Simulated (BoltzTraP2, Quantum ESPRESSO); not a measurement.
## Strain and the band edges of ZnO (zincite)

What does a small strain do to the gap and valleys of ZnO (zincite)?

Method: DFT PBE, scalar-relativistic, plane waves, PseudoDojo norm-conserving pseudopotentials, in Quantum ESPRESSO 7.5.

The experiments to compare with:

For ZnO, wurtzite (bulk crystal), “Effect of Strain and Surface Proximity on the Acceptor Grouping in ZnO” (2023, pmc:10652265) quotes earlier work: band gap (experimental band gap quoted from earlier work) about 3.38 eV [literature gap quoted in the computational methods as the target for the +U parameters …].

## Step 1: The starting structure

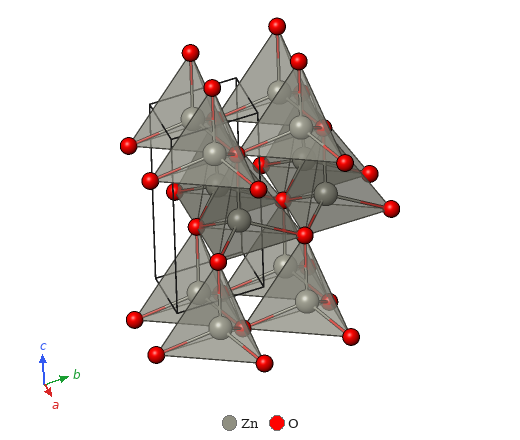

The cell as given, slightly off an axis (zinc grey, oxygen red). 2×2×1 cells are drawn. Some periodic images of atoms are drawn too.

## Step 2: Ground state

The self-consistent density of the unstrained cell, on which its band runs build.

scf.in reads:

```
&control
   calculation = 'scf'
   prefix = 'x'
   outdir = './tmp'
   pseudo_dir = './pseudo'
   tprnfor = .true.
   tstress = .true.
/
&system
   ibrav = 0
   nat = 4
   ntyp = 2
   ecutwfc = 84.0
   occupations = 'fixed'
   nbnd = 28
/
&electrons
   conv_thr = 1.0d-12
   mixing_beta = 0.7
   electron_maxstep = 100
/
ATOMIC_SPECIES
 Zn     65.3800  Zn.upf
 O      15.9990  O.upf
CELL_PARAMETERS angstrom
     3.249308000    0.000000000    0.000000000
    -1.624654000    2.813983000    0.000000000
     0.000000000    0.000000000    5.205709000
ATOMIC_POSITIONS crystal
 Zn     0.333333000   0.666667000   0.500000000
 Zn     0.666667000   0.333333000   0.000000000
 O      0.666667000   0.333333000   0.379010000
 O      0.333333000   0.666667000   0.879010000
K_POINTS automatic
 9 9 6 0 0 0
```

Started as:

```bash
$ OMP_NUM_THREADS=1 mpirun -n 8 pw.x -nk 8 -in scf.in > scf.out
```

The program printed:

```text
Program PWSCF v.7.5

     This program is part of the open-source Quantum ESPRESSO suite
     for quantum simulation of materials; please cite
         "P. Giannozzi et al., J. Phys.:Condens. Matter 21 395502 (2009);
         "P. Giannozzi et al., J. Phys.:Condens. Matter 29 465901 (2017);
         "P. Giannozzi et al., J. Chem. Phys. 152 154105 (2020);
     in publications or presentations arising from this work. More details at

     Message from routine setup:
[...]
Total force =     0.005696     Total SCF correction =     0.000000

     Computing stress (Cartesian axis) and pressure

          total   stress  (Ry/bohr**3)                   (kbar)     P=       49.50
   0.00031080  -0.00000000  -0.00000000           45.72       -0.00       -0.00
  -0.00000000   0.00031080  -0.00000000           -0.00       45.72       -0.00
  -0.00000000  -0.00000000   0.00038779           -0.00       -0.00       57.05

     Writing all to output data dir ./tmp/x.save/ :
     XML data file, charge density, pseudopotentials, collected wavefunctions

   JOB DONE.
[key lines of the parts left out:]
!    total energy              =    -902.41764669 Ry
convergence has been achieved in  13 iterations
```

Wall time 30 s (8 MPI ranks of Arm Neoverse N1, shared host); peak memory 0.09 GiB.

This step gave:

```
free energy                  : -12278.0176 eV
energy per atom              : -3069.5044 eV
volume per atom              : 11.90 Å³
pressure                     : 4.950 GPa
gap on the ground-state mesh : 0.8716 eV
```

At this level the gap is 0.87 eV on the k-mesh of the self-consistent run, which can miss the band edges.

## Step 3: Curvature at the band edges

Central differences along 13 directions give the curvature at each extremum. Two step lengths are used, which the caption names.

bands.in reads:

```
&control
  verbosity = 'high'
   calculation = 'bands'
   prefix = 'x'
   outdir = './tmp'
   pseudo_dir = './pseudo'
/
&system
  nbnd = 36
   ibrav = 0
   nat = 4
   ntyp = 2
   ecutwfc = 84.0
   occupations = 'fixed'
/
&electrons
  diago_full_acc = .true.
  diago_thr_init = 1.0d-9
   conv_thr = 1.0d-12
   mixing_beta = 0.7
   electron_maxstep = 100
/
ATOMIC_SPECIES
 Zn     65.3800  Zn.upf
 O      15.9990  O.upf
CELL_PARAMETERS angstrom
     3.249308000    0.000000000    0.000000000
    -1.624654000    2.813983000    0.000000000
     0.000000000    0.000000000    5.205709000
ATOMIC_POSITIONS crystal
 Zn     0.333333000   0.666667000   0.500000000
 Zn     0.666667000   0.333333000   0.000000000
 O      0.666667000   0.333333000   0.379010000
 O      0.333333000   0.666667000   0.879010000
K_POINTS crystal
 106
   0.000000000  0.000000000  0.000000000 1
   0.004137147 -0.002068574  0.000000000 1
   0.000000000  0.003582874  0.000000000 1
   0.000000000  0.000000000  0.006628115 1
   0.002925405  0.001070772  0.000000000 1
   0.002925405 -0.003996177  0.000000000 1
   0.002925405 -0.001462703  0.004686785 1
   0.002925405 -0.001462703 -0.004686785 1
      [... 98 more points cut here ...]
```

Started as:

```bash
$ OMP_NUM_THREADS=1 mpirun -n 8 pw.x -nk 8 -in bands.in > bands.out
```

The program printed:

```text
[banner, memory and clock lines left out]
Program PWSCF v.7.5

     Atomic positions and unit cell read from directory:
     ./tmp/x.save/

     Message from routine setup:
     using ibrav=0 with symmetry is DISCOURAGED, use correct ibrav instead

     G-vector sticks info

     bravais-lattice index     =            0
     lattice parameter (alat)  =       6.1403  a.u.
     unit-cell volume          =     321.2098 (a.u.)^3
     number of atoms/cell      =            4
     number of atomic types    =            2
     number of electrons       =        52.00
[...]
23.8855  23.8868  26.2565  27.8884

          k = 0.0000 0.0000 0.0041 (  4127 PWs)   bands (ev):

  -113.7600-113.7598 -67.9505 -67.9473 -67.9469 -67.9469 -67.9464 -67.9464
[...]
23.8862  23.8863  26.2572  27.8904

     [... levels at further points cut ...]
          k = 0.0090-0.0090-0.0090 (  4139 PWs)   bands (ev):

  -113.7600-113.7598 -67.9505 -67.9473 -67.9469 -67.9469 -67.9464 -67.9464
[...]
5.1198   5.1200   5.3321   5.3326   5.6145   8.8784   8.8813   9.6081
     9.6728   9.6839  10.5787  14.9822  17.9870  22.6013  22.6192  23.8718
    23.8753  23.8871  26.2611  27.8775

     XML data file, pseudopotentials, collected wavefunctions
```

The job ended after 30 s (8 MPI ranks; peak memory 0.09 GiB).

This step gave:

| Item | Value |
| --- | --- |
| gap | 0.8717 eV |
| least direct gap at the extrema | 0.8717 eV |

Principal masses from central differences at 0.008 and 0.03 1/Å; none where several bands meet, where no mass tensor could be fitted or where the gap at the point is too small for a parabola; 0.04 and 0.08 1/Å away from Γ, where the plane-wave count jumps with k. Band extrema:

```
      band  point  k1  k2  k3  valleys in the zone  degeneracy  E - E_VBM (eV)  direct gap there (eV)  m1 (m_e)  m2 (m_e)  m3 (m_e)  DOS mass of one valley (m_e)  conductivity mass (m_e)  non-parabolicity (1/eV)
conduction      Γ   0   0   0                    1           1          0.8717                 0.8717     0.153     0.153     0.154                         0.153                    0.153                        -
   valence      Γ   0   0   0                    1           2               0                 0.8717         -         -         -                             -                        -                        -
```

The refined gap is 0.872 eV, within a few meV of the value on the ground-state mesh.

## Step 4: Ground state of the strained cell: uniform, +1 %

Uniform scaling of the cell gives the volume potentials and the stiffness against it.

The cell differs from the one that the last finished run ended in (a 3.249 → 3.282 Å, b 3.249 → 3.282 Å, c 5.206 → 5.258 Å).

relax.in reads:

```
&control
   calculation = 'relax'
   prefix = 'x'
   outdir = './tmp'
   pseudo_dir = './pseudo'
   tprnfor = .true.
   tstress = .true.
   forc_conv_thr = 2.0d-05
   etot_conv_thr = 1.0d-07
   nstep = 40
/
&system
   ibrav = 0
   nat = 4
   ntyp = 2
   ecutwfc = 84.0
   occupations = 'fixed'
   nbnd = 28
/
&electrons
   conv_thr = 1.0d-10
   mixing_beta = 0.7
   electron_maxstep = 100
/
&ions
/
ATOMIC_SPECIES
 Zn     65.3800  Zn.upf
 O      15.9990  O.upf
CELL_PARAMETERS angstrom
     3.281801080    0.000000000    0.000000000
    -1.640900540    2.842122830    0.000000000
     0.000000000    0.000000000    5.257766090
ATOMIC_POSITIONS crystal
 Zn     0.333333000   0.666667000   0.500000000
 Zn     0.666667000   0.333333000   0.000000000
 O      0.666667000   0.333333000   0.379010000
 O      0.333333000   0.666667000   0.879010000
K_POINTS automatic
 9 9 4 0 0 0
```

Started as:

```bash
$ OMP_NUM_THREADS=1 mpirun -n 8 pw.x -nk 8 -in relax.in > relax.out
```

The program printed:

```text
[banner, memory and clock lines left out]
Program PWSCF v.7.5

     Message from routine setup:
     using ibrav=0 with symmetry is DISCOURAGED, use correct ibrav instead

     G-vector sticks info

     bravais-lattice index     =            0
     lattice parameter (alat)  =       6.2017  a.u.
     unit-cell volume          =     330.9428 (a.u.)^3
     number of atoms/cell      =            4
     number of atomic types    =            2
     number of electrons       =        52.00
[...]
bfgs converged in   6 scf cycles and   5 bfgs steps
     (criteria: energy <  1.0E-07 Ry, force <  2.0E-05 Ry/Bohr)

     End of BFGS Geometry Optimization

     Final energy             =    -902.4194855008 Ry

     File ./tmp/x.bfgs deleted, as requested
Begin final coordinates

ATOMIC_POSITIONS (crystal)
[...]
O                0.6666670000        0.3333330000        0.3800443896
O                0.3333330000        0.6666670000        0.8800443896
End final coordinates

     XML data file, charge density, pseudopotentials, collected wavefunctions
[key lines of the parts left out:]
!    total energy              =    -902.41948550 Ry
convergence has been achieved in   4 iterations
```

Elapsed: 86 s, on 8 MPI ranks; peak memory 0.3 GiB.

Step by step:

| step | energy less that of the first step (eV) | largest force (eV/Å) |
| --- | --- | --- |
| 1 | 0.0000 | 0.0638 |
| 2 | -0.0003 | 0.0480 |
| 3 | -0.0005 | 0.0309 |
| 4 | -0.0007 | 0.0059 |
| 5 | -0.0007 | 0.0001 |
| 6 | -0.0007 | 0.0001 |

A gap read on the k-mesh alone can miss the band edges.

## Step 5: Strained cell: uniform, +1 %

The levels at the band extrema in this cell.

bands.in reads:

```
&control
  verbosity = 'high'
   calculation = 'bands'
   prefix = 'x'
   outdir = './tmp'
   pseudo_dir = './pseudo'
/
&system
  nbnd = 34
   ibrav = 0
   nat = 4
   ntyp = 2
   ecutwfc = 84.0
   occupations = 'fixed'
/
&electrons
  diago_full_acc = .true.
  diago_thr_init = 1.0d-9
   conv_thr = 1.0d-10
   mixing_beta = 0.7
   electron_maxstep = 100
/
ATOMIC_SPECIES
 Zn     65.3800  Zn.upf
 O      15.9990  O.upf
CELL_PARAMETERS angstrom
     3.281801080    0.000000000    0.000000000
    -1.640900540    2.842122830    0.000000000
     0.000000000    0.000000000    5.257766090
ATOMIC_POSITIONS crystal
 Zn     0.333333000   0.666667000   0.498965610
 Zn     0.666667000   0.333333000  -0.001034390
 O      0.666667000   0.333333000   0.380044390
 O      0.333333000   0.666667000   0.880044390
K_POINTS crystal
 2
   0.000000000  0.000000000  0.000000000 1
   0.000000000  0.000000000  0.000000000 1
```

Started as:

```bash
$ OMP_NUM_THREADS=1 mpirun -n 8 pw.x -nk 8 -in bands.in > bands.out
```

The program printed:

```text
[banner, memory and clock lines left out]
Program PWSCF v.7.5

     Atomic positions and unit cell read from directory:
     ./tmp/x.save/

     Message from routine setup:
     using ibrav=0 with symmetry is DISCOURAGED, use correct ibrav instead

     Message from routine divide_et_impera:
     suboptimal parallelization: some nodes have no k-points

     G-vector sticks info

     bravais-lattice index     =            0
     lattice parameter (alat)  =       6.2017  a.u.
     unit-cell volume          =     330.9428 (a.u.)^3
     number of atoms/cell      =            4
[...]
-8.5807  -7.8946   3.5946   3.5946   3.6616   3.7711   3.7711   3.8465
     4.6565   4.6566   4.8536   4.8537   5.1407   8.4229   8.4229   9.1043
     9.1751   9.1752   9.9981  14.3393  17.3636  21.9457  21.9459  23.1599
    23.1600  23.1669

          k = 0.0000 0.0000 0.0000 (  4271 PWs)   bands (ev):

  -114.2455-114.2454 -68.4329 -68.4302 -68.4277 -68.4277 -68.4272 -68.4272
    -8.5807  -7.8946   3.5946   3.5946   3.6616   3.7711   3.7711   3.8465
     4.6565   4.6566   4.8536   4.8537   5.1407   8.4229   8.4229   9.1043
     9.1751   9.1752   9.9981  14.3393  17.3636  21.9457  21.9459  23.1599
    23.1600  23.1669

     XML data file, pseudopotentials, collected wavefunctions
```

The job ended after 2.7 s (8 MPI ranks; peak memory 0.3 GiB; 21 s of CPU time).

From the highest filled level of the list; bands 1 to 26 are filled. Levels at the listed points:

```csv
k1,k2,k3,band 24 (eV),band 25 (eV),band 26 (eV),band 27 (eV),band 28 (eV),band 29 (eV)
0,0,0,-0.0708,0,0,0.8229,5.164,8.188
0,0,0,-0.0708,0,0,0.8229,5.164,8.188
```

## Step 6: Ground state of the strained cell: uniform, -1 %

The opposite sign, so that central differences cancel the even orders.

The cell differs from the one that the last finished run ended in (a 3.282 → 3.217 Å, b 3.282 → 3.217 Å, c 5.258 → 5.154 Å).

relax.in, as its differences from that of step 4:

```diff
@@ -30,5 +30,5 @@
 CELL_PARAMETERS angstrom
-     3.281801080    0.000000000    0.000000000
-    -1.640900540    2.842122830    0.000000000
-     0.000000000    0.000000000    5.257766090
+     3.216814920    0.000000000    0.000000000
+    -1.608407460    2.785843170    0.000000000
+     0.000000000    0.000000000    5.153651910
 ATOMIC_POSITIONS crystal
```

Started as:

```bash
$ OMP_NUM_THREADS=1 mpirun -n 8 pw.x -nk 8 -in relax.in > relax.out
```

The program printed:

```text
[banner, memory and clock lines left out]
Program PWSCF v.7.5

     Message from routine setup:
     using ibrav=0 with symmetry is DISCOURAGED, use correct ibrav instead

     G-vector sticks info

     bravais-lattice index     =            0
     lattice parameter (alat)  =       6.0789  a.u.
     unit-cell volume          =     311.6696 (a.u.)^3
     number of atoms/cell      =            4
     number of atomic types    =            2
     number of electrons       =        52.00
[...]
bfgs converged in   5 scf cycles and   4 bfgs steps
     (criteria: energy <  1.0E-07 Ry, force <  2.0E-05 Ry/Bohr)

     End of BFGS Geometry Optimization

     Final energy             =    -902.4128911342 Ry

     File ./tmp/x.bfgs deleted, as requested
Begin final coordinates

ATOMIC_POSITIONS (crystal)
[...]
O                0.6666670000        0.3333330000        0.3800906648
O                0.3333330000        0.6666670000        0.8800906648
End final coordinates

     XML data file, charge density, pseudopotentials, collected wavefunctions
[key lines of the parts left out:]
!    total energy              =    -902.41289113 Ry
convergence has been achieved in   4 iterations
```

Run time: 67 s. Hardware: 8 MPI ranks; peak memory 0.3 GiB.

Relaxation path:

```
step  energy less that of the first step (eV)  largest force (eV/Å)
   1                                   0.0000                0.0839
   2                                  -0.0005                0.0574
   3                                  -0.0008                0.0289
   4                                  -0.0009                0.0007
   5                                  -0.0009                0.0005
```

The relaxed structure:

```xyz
4
Lattice="3.2168 0.0000 0.0000 -1.6084 2.7858 0.0000 0.0000 0.0000 5.1537" Properties=species:S:1:pos:R:3 pbc="T T T"
Zn    0.0000    1.8572    2.5713
Zn    1.6084    0.9286   -0.0056
O     1.6084    0.9286    1.9589
O     0.0000    1.8572    4.5357
```

The relaxation ends 0.2 meV an atom lower, with a largest force of 5.1e-4 eV/Å.

## Step 7: Strained cell: uniform, -1 %

bands.in reads:

```
&control
  verbosity = 'high'
   calculation = 'bands'
   prefix = 'x'
   outdir = './tmp'
   pseudo_dir = './pseudo'
/
&system
  nbnd = 34
   ibrav = 0
   nat = 4
   ntyp = 2
   ecutwfc = 84.0
   occupations = 'fixed'
/
&electrons
  diago_full_acc = .true.
  diago_thr_init = 1.0d-9
   conv_thr = 1.0d-10
   mixing_beta = 0.7
   electron_maxstep = 100
/
ATOMIC_SPECIES
 Zn     65.3800  Zn.upf
 O      15.9990  O.upf
CELL_PARAMETERS angstrom
     3.216814920    0.000000000    0.000000000
    -1.608407460    2.785843170    0.000000000
     0.000000000    0.000000000    5.153651910
ATOMIC_POSITIONS crystal
 Zn     0.333333000   0.666667000   0.498919335
 Zn     0.666667000   0.333333000  -0.001080665
 O      0.666667000   0.333333000   0.380090665
 O      0.333333000   0.666667000   0.880090665
K_POINTS crystal
 2
   0.000000000  0.000000000  0.000000000 1
   0.000000000  0.000000000  0.000000000 1
```

Started as:

```bash
$ OMP_NUM_THREADS=1 mpirun -n 8 pw.x -nk 8 -in bands.in > bands.out
```

The program printed:

```text
[banner, memory and clock lines left out]
Program PWSCF v.7.5

     Atomic positions and unit cell read from directory:
     ./tmp/x.save/

     Message from routine setup:
     using ibrav=0 with symmetry is DISCOURAGED, use correct ibrav instead

     Message from routine divide_et_impera:
     suboptimal parallelization: some nodes have no k-points

     G-vector sticks info

     bravais-lattice index     =            0
     lattice parameter (alat)  =       6.0789  a.u.
     unit-cell volume          =     311.6696 (a.u.)^3
     number of atoms/cell      =            4
[...]
-8.0081  -7.2291   4.3586   4.3586   4.4384   4.4389   4.5536   4.5536
     5.6003   5.6003   5.8267   5.8267   6.1316   9.4052   9.4053  10.1304
    10.2245  10.2245  11.1436  15.6207  18.6153  23.3078  23.3079  24.5919
    24.6224  24.6225

          k = 0.0000 0.0000 0.0000 (  4031 PWs)   bands (ev):

  -113.2578-113.2576 -67.4547 -67.4510 -67.4486 -67.4486 -67.4479 -67.4479
    -8.0081  -7.2291   4.3586   4.3586   4.4384   4.4389   4.5536   4.5536
     5.6003   5.6003   5.8267   5.8267   6.1316   9.4052   9.4053  10.1304
    10.2245  10.2245  11.1436  15.6207  18.6153  23.3078  23.3079  24.5919
    24.6224  24.6225

     XML data file, pseudopotentials, collected wavefunctions
```

Elapsed: 2.5 s, on 8 MPI ranks; peak memory 0.3 GiB; 19 s of CPU time.

From the highest filled level of the list; bands 1 to 26 are filled. Levels at the listed points:

```
k1  k2  k3  band 24 (eV)  band 25 (eV)  band 26 (eV)  band 27 (eV)  band 28 (eV)  band 29 (eV)
 0   0   0       -0.0941             0             0        0.9191         5.396         8.391
 0   0   0       -0.0941             0             0        0.9191         5.396         8.391
```

## Step 8: Ground state of the strained cell: along x, +1 %

A stretch along x gives the potentials and stresses for that axis.

The cell differs from the one that the last finished run ended in (a 3.217 → 3.282 Å, b 3.217 → 3.257 Å, c 5.154 → 5.206 Å, γ 120.0 → 120.2°).

relax.in, as its differences from that of step 6:

```diff
@@ -30,5 +30,5 @@
 CELL_PARAMETERS angstrom
-     3.216814920    0.000000000    0.000000000
-    -1.608407460    2.785843170    0.000000000
-     0.000000000    0.000000000    5.153651910
+     3.281801080    0.000000000    0.000000000
+    -1.640900540    2.813983000    0.000000000
+     0.000000000    0.000000000    5.205709000
 ATOMIC_POSITIONS crystal
```

Started as:

```bash
$ OMP_NUM_THREADS=1 mpirun -n 8 pw.x -nk 8 -in relax.in > relax.out
```

The program printed:

```text
[banner, memory and clock lines left out]
Program PWSCF v.7.5

     Message from routine setup:
     using ibrav=0 with symmetry is DISCOURAGED, use correct ibrav instead

     G-vector sticks info

     bravais-lattice index     =            0
     lattice parameter (alat)  =       6.2017  a.u.
     unit-cell volume          =     324.4219 (a.u.)^3
     number of atoms/cell      =            4
     number of atomic types    =            2
     number of electrons       =        52.00
[...]
bfgs converged in  14 scf cycles and  13 bfgs steps
     (criteria: energy <  1.0E-07 Ry, force <  2.0E-05 Ry/Bohr)

     End of BFGS Geometry Optimization

     Final energy             =    -902.4185215347 Ry

     File ./tmp/x.bfgs deleted, as requested
Begin final coordinates

ATOMIC_POSITIONS (crystal)
[...]
O                0.6678359634        0.3356709267        0.3807183781
O                0.3321640366        0.6643290733        0.8807183781
End final coordinates

     XML data file, charge density, pseudopotentials, collected wavefunctions
[key lines of the parts left out:]
!    total energy              =    -902.41852153 Ry
convergence has been achieved in   3 iterations
```

It took 5.5 min on 8 MPI ranks; peak memory 0.3 GiB; 44 min of CPU time.

Step by step:

```csv
step,energy less that of the first step (eV),largest force (eV/Å)
1,0.0000,0.1363
2,-0.0013,0.0984
3,-0.0022,0.0575
4,-0.0027,0.0067
5,-0.0027,0.0054
6,-0.0027,0.0037
7,-0.0027,0.0022
8,-0.0027,0.0027
9,-0.0027,0.0029
10,-0.0027,0.0029
11,-0.0027,0.0025
12,-0.0027,0.0013
13,-0.0027,0.0006
14,-0.0027,0.0004
```

The atoms that moved most (Å):

| atom | dx | dy | dz | length |
| --- | --- | --- | --- | --- |
| O4 | 0.000 | -0.007 | 0.009 | 0.011 |
| O3 | 0.000 | 0.007 | 0.009 | 0.011 |
| Zn2 | 0.000 | 0.003 | -0.009 | 0.009 |
| Zn1 | 0.000 | -0.003 | -0.009 | 0.009 |

The relaxation ends 0.7 meV an atom lower, with a largest force of 3.7e-4 eV/Å.

[end of part 1 of 2]

[Launcher and loader lines and one remark on files are left out of these logs.]

[Logs are printed without paths, hosts, clocks, repeated set-up lines and the standing remarks that a program may print on its own settings, such as how far it seeks lower states.]

[Hosts, paths, dates, database ids (printed as entryN), source tags and the programs' standing remarks are cut or masked in the printed files.]
